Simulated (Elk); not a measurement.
# Magnetic state of MnAs from several starts

Does MnAs prefer parallel or opposed moments, or none?

Program: Elk 11.2.3 (patched build). Level of theory: PBE; all-electron APW+lo, Dirac cores, scalar-relativistic bands. Results are calculated unless marked as measured.

The experiments to compare with:

“Tunable Second-Order Structural Transition in As-Deficient MnAs” (2024, arxiv:2408.07781) quotes from earlier work for MnAs, hexagonal NiAs-type (stoichiometric single crystal from earlier work, 0 K): moment (saturation moment per Mn at 0 K, earlier single crystal) 3.4 ± 0.03 μB [literature value quoted from ref. [15]; 0 K value is necessarily extrapolated].

This is a report of a sequence of runs, with most program output left out.

The database entry behind the starting cell differs from later determinations by our own check (0.1 to 0.3 % short, probably kX units), so it need not match the best structure at ambient conditions.

### 1. Set-up

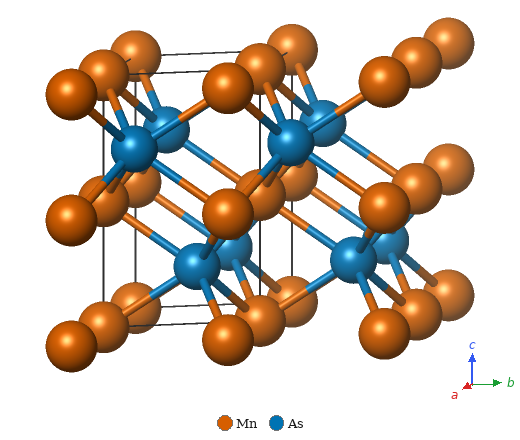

Start, viewed slightly off an axis; manganese orange, arsenic blue. 2×2×1 cells are drawn. Bonds to atoms that aren't drawn are left out. Some periodic images of atoms are drawn too.

### 2. Start 1: ferro ++

The parallel start comes first: it fits the smallest cell, keeps the most symmetry and shows whether parallel moments form.

The last three numbers of an atom's line are a seed field in its sphere. It points against the wanted moment and shrinks by the factor reducebf each loop.

elk.in

```
tasks
  0

xctype
  20

rgkmax
  7.0

nempty
  12

swidth
  0.001837

reducebf
  0.5

epsengy
  1e-05

maxscl
  100

lmaxi
  3

spinpol
  .true.

sppath
  './'

avec
  7.01088392236 0.00000000000 0.00000000000
  -3.50544196118 6.07160357967 0.00000000000
  0.00000000000 0.00000000000 10.75443137525

atoms
  2
  'Mn.in'
  2
  0.0000000000 0.0000000000 0.0000000000   0.000000 0.000000 -0.175000
  0.0000000000 0.0000000000 0.5000000000   0.000000 0.000000 -0.175000
  'As.in'
  2
  0.3333333333 0.6666666667 0.2500000000   0.000000 0.000000 0.000000
  0.6666666667 0.3333333333 0.7500000000   0.000000 0.000000 0.000000

ngridk
  10 10 6
```

Command:

```sh
$ OMP_NUM_THREADS=4 elk
```

Run time: 4.1 min. Hardware: 4 threads of Arm Neoverse V2, shared host; peak memory 0.53 GiB; 16 min of CPU time.

Spin moment in the muffin-tin sphere by atom:

```tsv
atom	spin moment in the muffin-tin sphere (μB)
Mn1	3.21
Mn2	3.21
As3	-0.15
As4	-0.15
```

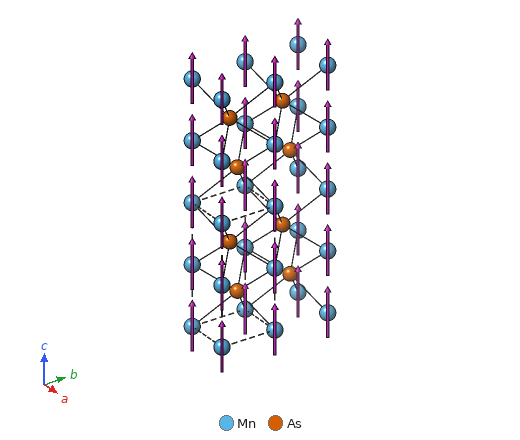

Spin moment in the muffin-tin sphere as arrows, the longest 3.21 μB. Up and down stand for the sign. Arrows give size and sign along the axis of quantisation, drawn up and down the page. Bonds to atoms that aren't drawn are left out. 1×2×2 cells are drawn. Some periodic images of atoms are drawn too.

Numbers from this step:

```
density of states at the Fermi level : 2.963 states/eV/cell
moment between the spheres           : 0.1281 μB
magnetization                        : 6.251 μB
final state                          : ferromagnetic
```

After 20 cycles the largest moment stands at 3.21 μB.

### 3. Run 2 (antiferro +-)

Reversing part of the moments tests the sign of the couplings between them.

Changes to elk.in since step 2:

```diff
@@ -43,3 +43,3 @@
   0.0000000000 0.0000000000 0.0000000000   0.000000 0.000000 -0.175000
-  0.0000000000 0.0000000000 0.5000000000   0.000000 0.000000 -0.175000
+  0.0000000000 0.0000000000 0.5000000000   0.000000 0.000000 0.175000
   'As.in'
```

Command:

```sh
$ OMP_NUM_THREADS=4 elk
```

Wall time 4.1 min (4 threads); peak memory 0.53 GiB.

Spin moment in the muffin-tin sphere by atom:

```tsv
atom	spin moment in the muffin-tin sphere (μB)
Mn1	3.05
Mn2	-3.05
As3	0.00
As4	0.00
```

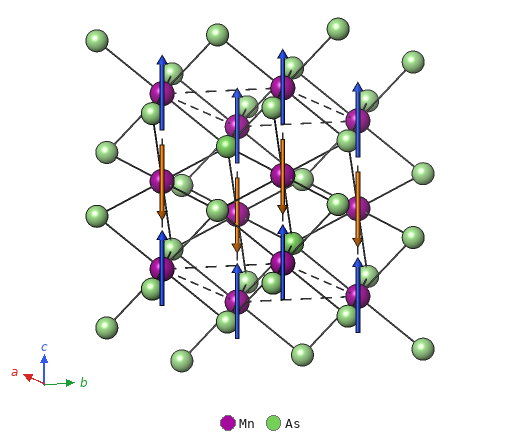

Spin moment in the muffin-tin sphere as arrows, the longest 3.05 μB. Up and down stand for the sign. Arrows give size and sign along the axis of quantisation, drawn up and down the page. The two directions have two colours. Some periodic images of atoms are drawn too.

Read from the output:

```yaml
density_of_states_at_the_fermi_level: 3.927 states/eV/cell
moment_between_the_spheres: 0 μB
magnetization: 0 μB
final_state: antiferromagnetic
```

It lies 63.0 meV a seeded atom over the first start, and its largest moment is 3.05 μB against 3.21 μB.

### 4. Run 3 (no spin polarisation)

A run without seeds gives the energy of the state without moments.

Changes to elk.in since step 3:

```diff
@@ -15,5 +15,2 @@
 
-reducebf
-  0.5
-
 epsengy
@@ -26,5 +23,2 @@
   3
-
-spinpol
-  .true.
 
@@ -42,4 +36,4 @@
   2
-  0.0000000000 0.0000000000 0.0000000000   0.000000 0.000000 -0.175000
-  0.0000000000 0.0000000000 0.5000000000   0.000000 0.000000 0.175000
+  0.0000000000 0.0000000000 0.0000000000   0.000000 0.000000 0.000000
+  0.0000000000 0.0000000000 0.5000000000   0.000000 0.000000 0.000000
   'As.in'
```

Command:

```sh
$ OMP_NUM_THREADS=4 elk
```

Run time: 24 s. Hardware: 4 threads; peak memory 0.17 GiB.

Numbers from this step:

| Quantity | Value |
| --- | --- |
| density of states at the Fermi level | 11.07 states/eV/cell |
| final state | non-magnetic (no spin polarisation) |

It lies 775 meV a seeded atom over the first start.

### 5. The states side by side

These are free energies at a smearing of 0.05 eV, so its entropy term is in the differences. They are divided by the number of seeded atoms, so that cells of unlike size compare.

Orders:

```tsv
start	final state	typed order kept	energy over the lowest (meV a seeded atom)	largest sphere moment (μB)	net moment (μB a primitive cell)	DOS at the Fermi level (states/eV a primitive cell)	mesh matched	CPU time (s)
ferro ++	ferromagnetic	yes	0	3.207	6.251	2.963	yes	972.8
antiferro +-	antiferromagnetic	yes	62.98	3.051	0	3.927	yes	980
no spin polarisation	non-magnetic	-	774.9	0	0	11.07	yes	92
```

### 6. Outcome

```
lowest state found                 : ferromagnetic (typed ferro ++)
largest site moment                : 3.21 μB
next state                         : antiferromagnetic, 63.0 meV a seeded atom higher
energy gained by spin polarisation : 775 meV a seeded atom
```

**Reading.** The lowest state found is ferromagnetic, reached from the start ferro ++, with moments up to 3.21 μB. The next state costs 63 meV a seeded atom. Forming the largest moments gains far more than ordering them, so they should outlast the ordering temperature. Only 3 starts are shown; other collinear patterns, canted and longer-period orders are not. A measured saturation moment is set beside the cell's net spin moment, without the orbital part, divided by the number of magnetic atoms.

Computed beside measured:

```
        quantity  measured            PBE
moment (Mn) (μB)       3.4  3.13 (-8.1 %)
```

Measured values from arxiv:2408.07781 (2024).

How well it matches: The moment is off by -8.1 %. No cell relaxation is part of this session.

[Logs and program files are shortened in this print: banners, set-up blocks, solver, clock and traceback lines can be left out without a mark of their own.]

[Logs are printed without paths, hosts, clocks, repeated set-up lines and the standing remarks that a program may print on its own settings, such as how far it seeks lower states.]

[Hosts, paths, dates, database ids (printed as entryN), source tags and the programs' standing remarks are cut or masked in the printed files.]

[Where a cell is said to come from a database of computed structures, the database is the Materials Project.]
